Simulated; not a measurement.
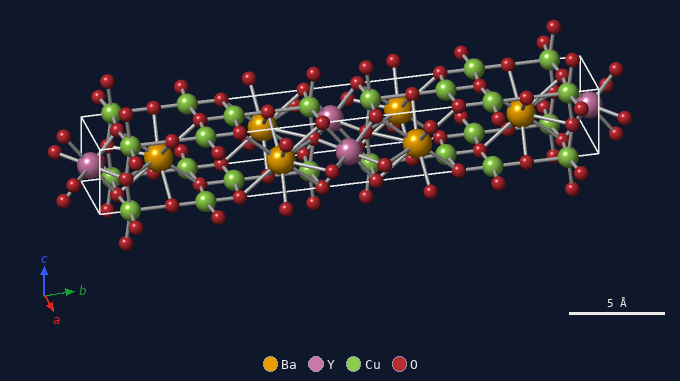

Fig. 1: The structure (ball-and-stick view of the cell 2 times as large as that of the calculation, set on its symmetry axes, seen at an oblique angle; bonded neighbours outside the cell are drawn too).

Field-gradient calculation of Ba$_{2}$YCu$_{4}$O$_{8}$

- system: Ba$_{2}$YCu$_{4}$O$_{8}$ (Cmmm, 15 atoms in the cell)
- method: DFT, PBE, plane-wave PAW, default files, scalar-relativistic, no spin polarisation

The structure derives from an entry of the Crystallography Open Database. Figures and captions count atoms from 1; the log counts them from 0 in places.

### Output
```
basis.fft_grid_basis auto: the FFT boxes are laid along the combinations [[1, 1, 0], [0, 1, 0], [0, 0, 1]] of the cell's own vectors, 3.868, 13.712 and 3.834 Å long. The dense box has 27×96×27 points. Along the cell's own vectors, as sized, it would have 96×96×27, 3.56 times as many. Of the 8 symmetry operations that the crystal satisfies within crystal.symmetry.tolerance (time reversal apart; of a slab, those that keep its plane) the dense box along the cell's own vectors carries 8, and the one as laid loses 4 of those. basis.fft_grid_basis: typed keeps the cell's own vectors: state it where this run's energies or levels are differenced outside the engine with another run's, or held beside a run that keeps those vectors.
Y, Ba: output.efg is read without spin–orbit coupling, which moves field gradients at and beside such atoms by some per cent and up to a factor of two; PAW files take it under magnetization.noncollinear and magnetization.spin_orbit
Engine: dft, x86_64-unknown-linux-gnu
Pseudopotentials: kind: paw
Pseudopotential: Ba, paw, valence charge 10, recommended cutoff 420 eV (normal), Ba.paw
Pseudopotential: Y, paw, valence charge 11, recommended cutoff 420 eV (normal), Y.paw
Pseudopotential: Cu, paw, valence charge 19, recommended cutoff 420 eV (normal), Cu.paw
Pseudopotential: O, paw, valence charge 6, recommended cutoff 420 eV (normal), O.paw
Functional definition: PBE
  parameter kappa = 0.804
  parameter beta = 0.06672455060314922
  exchange = pbe_x(kappa = kappa, mu = beta*pi^2/3)
  correlation = pbe_c(beta = beta)
Crystal: 15 atoms, lattice volume = 201.316 Å³
Basis set: ecut = 420 eV, 3967 PW (Γ), FFT grids on a1+a2, a2, a3, exchange–correlation on 54×192×54 points (8 copies of the dense FFT grid, shifted against one another)
Bands: 93, of which v1, the nominal top of the filled ones, is band 78 counted from 1 (77 counted from 0)
Symmetry: 8 space group operations
Space group: Cmmm (ITA 65), of the structure as read, at distance tolerance 5.9e-5 Å
k-points: 216 of 1331
Non-local potential: Ba, projectors of the file, l = 0: 3, l = 1: 2, l = 2: 2, l = 3: 2
Non-local potential: Y, projectors of the file, l = 0: 3, l = 1: 2, l = 2: 2, l = 3: 1
Non-local potential: Cu, projectors of the file, l = 0: 3, l = 1: 2, l = 2: 3, l = 3: 1
Non-local potential: O, projectors of the file, l = 0: 2, l = 1: 2, l = 2: 1
PAW form: soft (Blöchl's): semilocal exchange-correlation on the pseudo side does not see the compensation charge
PAW one-centre angular grid: Ba, 194 points (default); XC on 64 Gauss nodes
PAW one-centre angular grid: Y, 590 points (default); XC on 64 Gauss nodes
PAW one-centre angular grid: Cu, 590 points (default); XC on 64 Gauss nodes
PAW one-centre angular grid: O, 110 points (default); XC on 64 Gauss nodes
Initial density: superposition of atomic densities (neutral atoms: chi_scale 0, normalization atom), corrected by the library's trained network
Initial wavefunctions: pseudopotential atomic-orbital guess
Functional: x = pbe(κ = 0.804, μ = 0.2195149727645171), c = pbe(β = 0.06672455060314922)
SCF iter   1: F=—  HF=-46793.133714 eV  |F-HF|=—  |Δ(HF+E_count)|=         —  Δρ=2.40e-3  dr2=1.12e-2  ethr=1.77e-3  ⟨swp⟩=5.2  Hψ=82387  notcnv=0  defer=771
preconditioner: auto → LDOS  [metal: Δε(μ)=0.002 eV  Ē_g=12.296 eV  σ=0.050 eV  W_gap=0.01  n_scr=68 (ndim 8)  ℏωp=28.8 eV  f_vac=0.054  D(μ)=4.15/eV (n_scr^D=26)  β→1.0]
SCF iter   2: F=—  HF=-46793.135894 eV  |F-HF|=—  |Δ(HF+E_count)|=   2.18e-3  Δρ=1.36e-3  dr2=3.49e-3  ethr=7.21e-6  ⟨swp⟩=2.5  Hψ=41379  notcnv=0  defer=1670
SCF iter   3: F=—  HF=-46793.135420 eV  |F-HF|=—  |Δ(HF+E_count)|=   4.73e-4  Δρ=1.33e-3  dr2=3.00e-3  ethr=2.25e-6  ⟨swp⟩=2.0  Hψ=35561  notcnv=0  defer=1670
SCF iter   4: F=—  HF=-46793.135018 eV  |F-HF|=—  |Δ(HF+E_count)|=   4.02e-4  Δρ=4.43e-4  dr2=4.63e-4  ethr=1.93e-6  ⟨swp⟩=2.0  Hψ=31391  notcnv=0  defer=1670
SCF iter   5: F=—  HF=-46793.135021 eV  |F-HF|=—  |Δ(HF+E_count)|=   2.90e-6  Δρ=2.16e-4  dr2=7.72e-5  ethr=2.99e-7  ⟨swp⟩=2.0  Hψ=33175  notcnv=0  defer=1670
SCF iter   6: F=—  HF=-46793.134958 eV  |F-HF|=—  |Δ(HF+E_count)|=   6.25e-5  Δρ=3.70e-5  dr2=2.16e-6  ethr=4.98e-8  ⟨swp⟩=2.1  Hψ=34402  notcnv=0  defer=1670
SCF iter   7: F=—  HF=-46793.134959 eV  |F-HF|=—  |Δ(HF+E_count)|=   6.23e-7  Δρ=1.48e-5  dr2=2.41e-7  ethr=1.39e-9  ⟨swp⟩=2.5  Hψ=35164  notcnv=0  defer=1670
SCF iter   8: F=-46793.134959 eV  HF=-46793.134959 eV  |F-HF|=4.31e-8  |Δ(HF+E_count)|=   2.66e-7  Δρ=5.01e-6  dr2=4.61e-8  ethr=6.45e-11  ⟨swp⟩=11.9  Hψ=105493  notcnv=0
SCF 1 converged in 8 iterations: F = -46793.134959 eV  dr2 = 4.61e-8
  greatest PAW one-centre occupation: 1.000 electrons in one spin orbital (limit 2), on the Cu atom at site 6 (counted from 0), in its partial waves of l = 0
SCF converged after 8 iterations
Free energy (F): -46793.134959 eV
Harris-Foulkes:  -46793.134959 eV  (|F-HF|=4.31e-8)
Internal energy: -46793.102856 eV  (E = F + TS)
E sigma→0 (E₀):  -46793.118908 eV
Entropy (-TS):   -0.032103 eV (-2.140 meV/atom)
Fermi energy:    10.404498 eV
--- Per-component energies (eV) ---
  E_band       = -1934.202163
  E_kinetic    = 3235.591542
  E_local      = -26648.001388  (includes V_loc(G=0)·N_el)
  E_nonlocal   = 2096.453127
  E_hartree    = 11626.057341
  E_xc         = -1461.892393
  E_vxc        = -1691.031412  (∫ρ·V_xc dr)
  E_paw        = -21172.767463  (= ΣΔE_a)
  E_vpaw       = -2179.377710  (= ΣTr[D̂ρ^β])
  E_aug_tail   = 0.020740  (compensation charges beyond the density's cutoff)
  E_ewald      = -14468.564363
  E_smearing   = -0.032103  (= −TS)
  E_closure    = 0.000000  (closes the sum)
  Σ components = -46793.134959   (vs F -46793.134959, Δ=0.00e0)
--- Forces (eV/Å), atoms counted from 1 ---
  atom   1  Ba     0.00000000    -0.11018273     0.00000000
  atom   2  Ba     0.00000000     0.11018273     0.00000000
  atom   3  Y      0.00000000     0.00000000     0.00000000
  atom   4  Cu     0.00000000    -0.13233909     0.00000000
  atom   5  Cu     0.00000000     0.13233909     0.00000000
  atom   6  Cu     0.00000000     0.12322285     0.00000000
  atom   7  Cu     0.00000000    -0.12322285     0.00000000
  atom   8  O      0.00000000     0.03348818     0.00000000
  atom   9  O      0.00000000    -0.03348818     0.00000000
  atom  10  O      0.00000000    -0.10050893     0.00000000
  atom  11  O      0.00000000     0.10050893     0.00000000
  atom  12  O      0.00000000    -0.26948537     0.00000000
  atom  13  O      0.00000000     0.26948537     0.00000000
  atom  14  O      0.00000000    -0.54024592     0.00000000
  atom  15  O      0.00000000     0.54024592     0.00000000
  max |Σ_I F_I| component: 0.00e0 eV/Å
--- Stress (GPa, compression-positive) ---
        3.902436       0.000000       0.000000
        0.000000       3.435567       0.000000
        0.000000       0.000000       3.221716
  P = ⅓ Tr σ = 3.5199 GPa (35.199 kbar)
--- PAW observables at the nuclei: V_zz in 10²¹ V/m², potentials from the cell's mean, atoms counted from 1 ---
  atom   1  Ba V_zz =   +10.638494   η = 0.5852   by run symmetry: allowed   C_q = +60.7081 MHz
            electrostatic potential = -9626.143101 V   contact ρ = 2065459.309463 e/Å³
  atom   2  Ba V_zz =   +10.638494   η = 0.5852   by run symmetry: allowed   C_q = +60.7081 MHz
            electrostatic potential = -9626.143101 V   contact ρ = 2065459.309463 e/Å³
  atom   3  Y  V_zz =    -2.266856   η = 0.2938   by run symmetry: allowed
            electrostatic potential = -5716.895311 V   contact ρ = 443890.409974 e/Å³
  atom   4  Cu V_zz =    +6.027519   η = 0.7345   by run symmetry: allowed   C_q = -32.0638 MHz
            electrostatic potential = -3756.961676 V   contact ρ = 147560.198072 e/Å³
  atom   5  Cu V_zz =    +6.027519   η = 0.7345   by run symmetry: allowed   C_q = -32.0638 MHz
            electrostatic potential = -3756.961676 V   contact ρ = 147560.198072 e/Å³
  atom   6  Cu V_zz =    -5.549822   η = 0.1290   by run symmetry: allowed   C_q = +29.5227 MHz
            electrostatic potential = -3757.165072 V   contact ρ = 147552.111637 e/Å³
  atom   7  Cu V_zz =    -5.549822   η = 0.1290   by run symmetry: allowed   C_q = +29.5227 MHz
            electrostatic potential = -3757.165072 V   contact ρ = 147552.111637 e/Å³
  atom   8  O  V_zz =   +11.585155   η = 0.1643   by run symmetry: allowed   C_q = -7.1657 MHz
            electrostatic potential = -626.907667 V   contact ρ = 2158.112096 e/Å³
  atom   9  O  V_zz =   +11.585155   η = 0.1643   by run symmetry: allowed   C_q = -7.1657 MHz
            electrostatic potential = -626.907667 V   contact ρ = 2158.112096 e/Å³
  atom  10  O  V_zz =   +12.199905   η = 0.1878   by run symmetry: allowed   C_q = -7.5459 MHz
            electrostatic potential = -626.222024 V   contact ρ = 2157.637624 e/Å³
  atom  11  O  V_zz =   +12.199905   η = 0.1878   by run symmetry: allowed   C_q = -7.5459 MHz
            electrostatic potential = -626.222024 V   contact ρ = 2157.637624 e/Å³
  atom  12  O  V_zz =   +12.215145   η = 0.1735   by run symmetry: allowed   C_q = -7.5553 MHz
            electrostatic potential = -626.263131 V   contact ρ = 2157.695407 e/Å³
  atom  13  O  V_zz =   +12.215145   η = 0.1735   by run symmetry: allowed   C_q = -7.5553 MHz
            electrostatic potential = -626.263131 V   contact ρ = 2157.695407 e/Å³
  atom  14  O  V_zz =   -11.038950   η = 0.9744   by run symmetry: allowed   C_q = +6.8278 MHz
            electrostatic potential = -625.745487 V   contact ρ = 2158.919362 e/Å³
  atom  15  O  V_zz =   -11.038950   η = 0.9744   by run symmetry: allowed   C_q = +6.8278 MHz
            electrostatic potential = -625.745487 V   contact ρ = 2158.919362 e/Å³
--- Band table (eV; the first three rows and the last of 216) ---
  k-point 0: bands = ["-102.3374", "-102.3363", "-102.0906", "-102.0905", "-59.9370", "-59.9276", "-59.8776", "-59.8696", "-59.6368", "-59.6368", "-59.5992", "-59.5992", "-59.2850", "-59.2836", "-59.1470", "-59.1462", "-30.7470", "-15.4293", "-15.4288", "-11.2614", "-10.7439", "-10.7377", "-8.2715", "-8.0250", "-7.2276", "-7.0877", "-6.8399", "-6.5918", "-6.3283", "-6.2888", "-0.7243", "-0.6845", "-0.4209", "-0.4188", "-0.3419", "-0.3399", "4.7737", "4.9603", "5.4012", "5.4421", "5.4553", "5.6689", "5.7525", "5.8006", "6.3689", "6.6189", "6.7210", "6.9474", "7.1746", "7.3663", "7.4239", "7.6697", "7.6869", "7.7146", "7.7395", "7.8083", "7.8968", "7.9105", "7.9123", "7.9365", "7.9883", "8.0101", "8.0356", "8.0579", "8.1144", "8.5006", "8.5520", "8.7586", "8.8198", "8.8582", "8.8670", "8.9364", "8.9791", "9.1858", "9.6906", "9.7152", "9.7947", "9.8060", "9.8081", "9.8490", "12.9986", "13.7629", "13.7903", "14.2015", "14.9486", "15.5385", "15.8044", "15.9248", "16.4362", "17.0672", "17.2215", "17.3087", "17.3663"]
  k-point 1: bands = ["-102.3374", "-102.3363", "-102.0906", "-102.0905", "-59.9370", "-59.9276", "-59.8776", "-59.8696", "-59.6368", "-59.6368", "-59.5992", "-59.5992", "-59.2850", "-59.2836", "-59.1470", "-59.1462", "-30.7459", "-15.4189", "-15.4184", "-11.2434", "-10.7908", "-10.7424", "-8.2691", "-7.9684", "-7.2268", "-7.0914", "-6.8256", "-6.6145", "-6.3525", "-6.3141", "-0.7257", "-0.6908", "-0.4020", "-0.4000", "-0.3442", "-0.3380", "4.7779", "4.9779", "5.3111", "5.4661", "5.4677", "5.5186", "5.7712", "5.8085", "6.3459", "6.5728", "6.7288", "6.9236", "7.0938", "7.3260", "7.3752", "7.5334", "7.5600", "7.6183", "7.6991", "7.8016", "7.8699", "7.9096", "7.9129", "8.0087", "8.0727", "8.0763", "8.1016", "8.1107", "8.1472", "8.3780", "8.5416", "8.5979", "8.7636", "8.7741", "8.9204", "8.9842", "9.1817", "9.3867", "9.6550", "9.6618", "9.7182", "9.8005", "9.8577", "9.8594", "13.1737", "13.8247", "13.9220", "14.3699", "15.0767", "15.5110", "15.9064", "16.0338", "16.6000", "17.0749", "17.1908", "17.3054", "17.3195"]
  k-point 2: bands = ["-102.3374", "-102.3363", "-102.0906", "-102.0905", "-59.9370", "-59.9276", "-59.8776", "-59.8696", "-59.6369", "-59.6368", "-59.5992", "-59.5991", "-59.2850", "-59.2836", "-59.1470", "-59.1462", "-30.7429", "-15.3908", "-15.3903", "-11.1938", "-10.9240", "-10.7382", "-8.2658", "-7.8187", "-7.2280", "-7.1151", "-6.7951", "-6.6616", "-6.4142", "-6.3782", "-0.7281", "-0.7029", "-0.3551", "-0.3506", "-0.3485", "-0.3305", "4.7892", "5.0166", "5.1313", "5.1865", "5.4106", "5.5364", "5.8086", "5.8336", "6.2533", "6.4701", "6.7147", "6.8519", "6.8963", "7.1924", "7.2675", "7.3175", "7.3224", "7.5932", "7.6472", "7.7851", "7.8241", "7.8914", "7.8980", "7.9346", "8.0043", "8.1218", "8.1451", "8.1563", "8.2013", "8.2915", "8.6224", "8.7098", "8.7173", "8.8061", "8.9668", "9.0668", "9.3786", "9.4437", "9.5353", "9.5854", "9.6550", "9.6834", "9.9625", "10.0466", "13.6289", "13.9879", "14.2799", "14.8421", "15.4074", "15.4421", "15.9256", "16.5731", "16.9877", "17.0703", "17.1113", "17.2733", "17.3673"]
  k-point 215: bands = ["-102.3374", "-102.3363", "-102.0906", "-102.0905", "-59.9369", "-59.9276", "-59.8776", "-59.8696", "-59.6370", "-59.6369", "-59.5992", "-59.5991", "-59.2852", "-59.2837", "-59.1470", "-59.1461", "-30.7333", "-15.2975", "-15.2965", "-11.2903", "-11.0193", "-10.7248", "-8.2708", "-7.3314", "-7.3055", "-7.2768", "-6.8557", "-6.6675", "-6.5654", "-6.5172", "-0.7156", "-0.7051", "-0.3844", "-0.3362", "-0.1733", "-0.1720", "4.3245", "4.5055", "4.8255", "5.1305", "5.1899", "5.7394", "5.9046", "6.0135", "6.0546", "6.1067", "6.4775", "6.5002", "6.5387", "6.6469", "6.8439", "6.8753", "6.9226", "7.1613", "7.5280", "7.6237", "7.7105", "7.7360", "7.8867", "7.9604", "7.9707", "8.1648", "8.1881", "8.1961", "8.2041", "8.3727", "8.8412", "8.9870", "8.9987", "9.0239", "9.1858", "9.1962", "9.1979", "9.4002", "9.4848", "9.5297", "9.6865", "9.8442", "9.9082", "10.4351", "14.7632", "14.8717", "15.2563", "15.4013", "16.0640", "16.5643", "16.7406", "16.7972", "17.0827", "17.2341", "17.3264", "17.3827", "17.5406"]
--- Löwdin populations: 15 sites ---
  site symbol       q [e]
     0     Ba      8.2522
     1     Ba      8.2522
     2      Y      9.9947
     3     Cu     17.9305
     4     Cu     17.9305
     5     Cu     17.8947
     6     Cu     17.8947
     7      O      7.1362
     8      O      7.1362
     9      O      6.8666
    10      O      6.8666
    11      O      6.8727
    12      O      6.8727
    13      O      6.9445
    14      O      6.9445
  spilling = 0.007811 (of n_electrons = 155.000000)
```

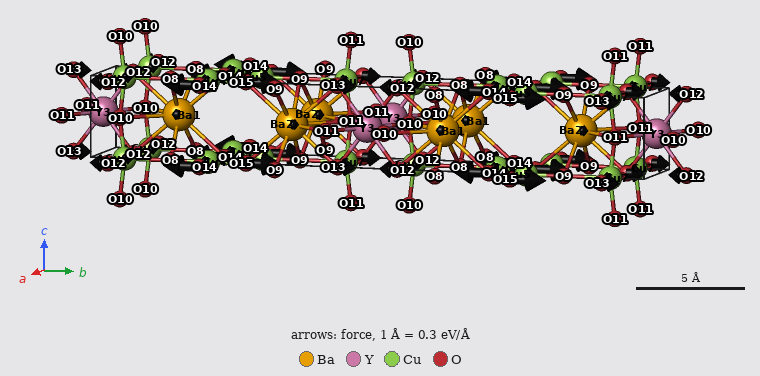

Fig. 2: Forces on the atoms as black arrows (ball-and-stick view of the cell 2 times as large as that of the calculation, set on its symmetry axes, seen slightly off an axis; bonded neighbours outside the cell are drawn too; atoms are numbered from 1 in the order of the input); the smallest are left out. The largest act on O14, O15 (0.54 eV/Å); O12, O13 (0.27 eV/Å). The geometry is not a stationary point of this energy.

The run was set up as follows.

### Input file
```yaml
crystal:
  lattice:
    - [1.934, -13.575, 0.0]
    - [1.934, 13.575, 0.0]
    - [0.0, 0.0, 3.834]
  atoms:
    - { symbol: Ba, position: [0.3633, 0.6367, 0.5] }
    - { symbol: Ba, position: [0.6367, 0.3633, 0.5] }
    - { symbol: "Y", position: [0.5, 0.5, 0.5] }
    - { symbol: Cu, position: [0.7877, 0.2123, 0.0] }
    - { symbol: Cu, position: [0.2123, 0.7877, 0.0] }
    - { symbol: Cu, position: [0.9387, 0.0613, 0.0] }
    - { symbol: Cu, position: [0.0613, 0.9387, 0.0] }
    - { symbol: O, position: [0.8553, 0.1447, 0.0] }
    - { symbol: O, position: [0.1447, 0.8553, 0.0] }
    - { symbol: O, position: [0.9474, 0.0526, 0.5] }
    - { symbol: O, position: [0.0526, 0.9474, 0.5] }
    - { symbol: O, position: [0.4463, 0.5537, 0.0] }
    - { symbol: O, position: [0.5537, 0.4463, 0.0] }
    - { symbol: O, position: [0.2806, 0.7194, 0.0] }
    - { symbol: O, position: [0.7194, 0.2806, 0.0] }
kpoints:
  mp_grid: { grid: [11, 11, 11] }
scf:
  occupations: { method: fermi_dirac, width: 0.05 }
hamiltonian:
  xc: pbe
  pseudopotentials: { kind: paw }
output:
  forces: true
  stress: true
  populations: true
  efg:
    quadrupole_moments_barn: { Ba: 0.236, Cu: -0.22, O: -0.02558 }
    contact_densities: true
```

Run as:
```bash
dft run input.yaml --threads 4 --pin off --max-ram 8192MiB --backend cpu --events-out ev --progress --plain --runs-dir out
```

### Summary

- outcome: converged
- space group (tolerance 0.01 Å): Cmmm (65)
- electrons treated: 155
- free energy: −46793.1350 eV
- Fermi energy: 10.404 eV
- pressure: 3.52 GPa
- field gradient V_zz (10²¹ V/m²): Ba 10.64, Ba 10.64, Y −2.27, Cu 6.03, Cu 6.03, Cu −5.55, Cu −5.55, O 11.59 (the first 8 of 15 sites)
- largest force (length of the vector): 0.540 eV/Å
- hardware: 4 threads of Intel Xeon (Granite Rapids), 64 GiB of memory available, shared host
- wall time: 58 s (CPU time 3.7 min)
- peak memory: 2.7 GiB

### Notes

The program warns: the field gradients leave out spin–orbit coupling. The run has no spin polarisation, so a magnetic state may lie lower.
